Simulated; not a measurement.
## Run report: C3H9AlO (charge −1), single-point calculation

- system: C3H9AlO, charge −1, multiplicity 2
- method: UKS B3LYP5/def2-TZVPP

Some settings of this run were made unusual or wrong on purpose. The geometry comes from this level: PBE0-D4/def2-TZVP. Figures and captions count atoms from 1; the log counts them from 0 in places.

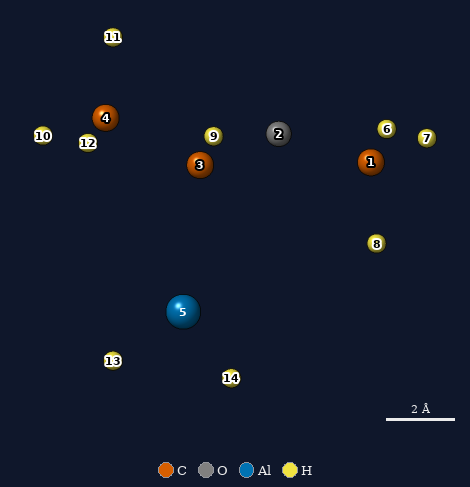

*The structure as given in the input (ball-and-stick view, seen on its broad side; atoms are numbered from 1 in the order of the input). Sticks are drawn by distance; a stretched bond gets none, so the picture shows separate pieces.*

Input file
```yaml
crystal:
  periodic: [false, false, false]
  atoms:
    - {symbol: C, position_ang: [-3.488629, -1.245457, 2.460420]}
    - {symbol: O, position_ang: [-1.268511, -2.208625, 0.581509]}
    - {symbol: C, position_ang: [1.022029, -0.094868, 0.274286]}
    - {symbol: C, position_ang: [3.490201, -1.547135, -1.457203]}
    - {symbol: Al, position_ang: [-0.279446, 3.516157, -1.859464]}
    - {symbol: H, position_ang: [-2.664393, -0.859120, 4.702944]}
    - {symbol: H, position_ang: [-5.191248, -2.934355, 2.533349]}
    - {symbol: H, position_ang: [-4.503373, 0.818115, 1.670774]}
    - {symbol: H, position_ang: [1.881327, 0.453632, 2.478666]}
    - {symbol: H, position_ang: [5.379591, -0.070204, -1.654395]}
    - {symbol: H, position_ang: [4.230292, -3.558240, -0.359714]}
    - {symbol: H, position_ang: [2.780826, -2.165034, -3.673230]}
    - {symbol: H, position_ang: [1.798276, 6.337054, -1.875441]}
    - {symbol: H, position_ang: [-3.215543, 3.493843, -3.758918]}
basis:
  gaussian: {orbitals: def2-TZVPP}
total_charge: -1
magnetization: {spin_polarized: true, initial_magnetization: 1}
hamiltonian: {xc: {name: B3LYP5}}
output: {forces: true}
```

Run as:
```bash
dft run in.yaml --threads 4 --pin off --events-out ev --progress --plain --max-ram 10444MiB
```

What the program printed
```
Functional definition: B3LYP5
  name "B3LYP5"
  cite "Stephens, Devlin, Chabalowski & Frisch, J. Phys. Chem. 98, 11623 (1994) doi:10.1021/j100096a001"
  cite "Becke, Phys. Rev. A 38, 3098 (1988) doi:10.1103/PhysRevA.38.3098"
  cite "Lee, Yang & Parr, Phys. Rev. B 37, 785 (1988) doi:10.1103/PhysRevB.37.785"
  cite "Vosko, Wilk & Nusair, Can. J. Phys. 58, 1200 (1980) doi:10.1139/p80-159"
  parameter a0 = 0.2
  parameter ax = 0.72
  parameter ac = 0.81
  exchange = (1 - a0 - ax)*slater_x + ax*b88_x + a0*exact_x
  correlation = (1 - ac)*vwn5_c + ac*lyp_c
1515 factors; their error is unknown
mean field evaluation 1: about -11811.5522 eV, gradient 5.7e1 eV
mean field evaluation 2: about -11303.4227 eV, gradient 2.3e2 eV
mean field evaluation 4: about -11615.0076 eV, gradient 1.5e2 eV
mean field evaluation 8: about -11851.1270 eV, gradient 6.6e0 eV
mean field evaluation 16: about -11855.3128 eV, gradient 7.5e-1 eV
mean field evaluation 32: about -11804.7589 eV, gradient 6.9e1 eV
mean field evaluation 64: about -11854.5712 eV, gradient 4.0e-1 eV
mean field evaluation 96: about -11854.6013 eV, gradient 6.8e-6 eV
mean field evaluation 128: about -11854.0384 eV, gradient 4.4e0 eV
mean field evaluation 160: about -11855.0059 eV, gradient 5.9e-2 eV
mean field -11855.34634041 eV, -435.6759421677 hartree, gradient 4.8e-6 eV, S^2 6.753814; 12 other end points of the search recorded, 0 dependent functions left out
the calculation of the forces begins
reference -11855.34691420 eV, -435.6759632541 hartree; 25, 24 occupied and 267, 268 virtual orbitals, 1515 factors
Total energy: -11855.34691420 eV, -435.6759632541 hartree
Atom 0 at    -3.488629    -1.245457     2.460420 Å, force    -0.415057     0.105261     0.314991 eV/Å
Atom 1 at    -1.268511    -2.208625     0.581509 Å, force     0.095770     0.496844     0.192158 eV/Å
Atom 2 at     1.022029    -0.094868     0.274286 Å, force     0.218074    -0.284571     0.539623 eV/Å
Atom 3 at     3.490201    -1.547135    -1.457203 Å, force     0.375910    -0.212684    -0.249613 eV/Å
Atom 4 at    -0.279446     3.516157    -1.859464 Å, force    -0.073938     0.267815    -0.219589 eV/Å
Atom 5 at    -2.664393    -0.859120     4.702944 Å, force    -0.224016    -0.134510    -0.715268 eV/Å
Atom 6 at    -5.191248    -2.934355     2.533349 Å, force     0.598812     0.547483    -0.050894 eV/Å
Atom 7 at    -4.503373     0.818115     1.670774 Å, force     0.333505    -0.631205     0.209644 eV/Å
Atom 8 at     1.881327     0.453632     2.478666 Å, force    -0.312528    -0.190382    -0.796209 eV/Å
Atom 9 at     5.379591    -0.070204    -1.654395 Å, force    -0.698347    -0.529178     0.075556 eV/Å
Atom 10 at     4.230292    -3.558240    -0.359714 Å, force    -0.268687     0.729680    -0.392624 eV/Å
Atom 11 at     2.780826    -2.165034    -3.673230 Å, force     0.248461     0.235714     0.805660 eV/Å
Atom 12 at     1.798276     6.337054    -1.875441 Å, force    -0.269590    -0.387157     0.022221 eV/Å
Atom 13 at    -3.215543     3.493843    -3.758918 Å, force     0.391632    -0.013110     0.264344 eV/Å
Dipole moment:    -1.066635     0.627652     0.236899 e Å
```

What the run reported

```json
{"quantity": "outcome", "value": "converged"}
{"quantity": "total energy", "value": "−11855.3469 eV"}
{"quantity": "⟨S²⟩", "value": "6.754"}
{"quantity": "SCF solution under orbital rotations", "value": "stable"}
{"quantity": "largest force (length of the vector)", "value": "0.879 eV/Å"}
{"quantity": "hardware", "value": "4 threads of INTEL XEON PLATINUM @ 2.30GHz, 23 GiB of memory available, shared host"}
{"quantity": "wall time", "value": "40 s (CPU time 2.4 min)"}
{"quantity": "peak memory", "value": "1.3 GiB"}
```

The input was spoiled on purpose: apart. The run converged all the same; its numbers are those of the faulty input and shouldn't be used. ⟨S²⟩ is 6.75 against 0.75 for a pure state: the solution is spin-contaminated.

Hardware: 4 threads of Intel Xeon Platinum 8581C. The machine was shared with other jobs. The program was a development build.
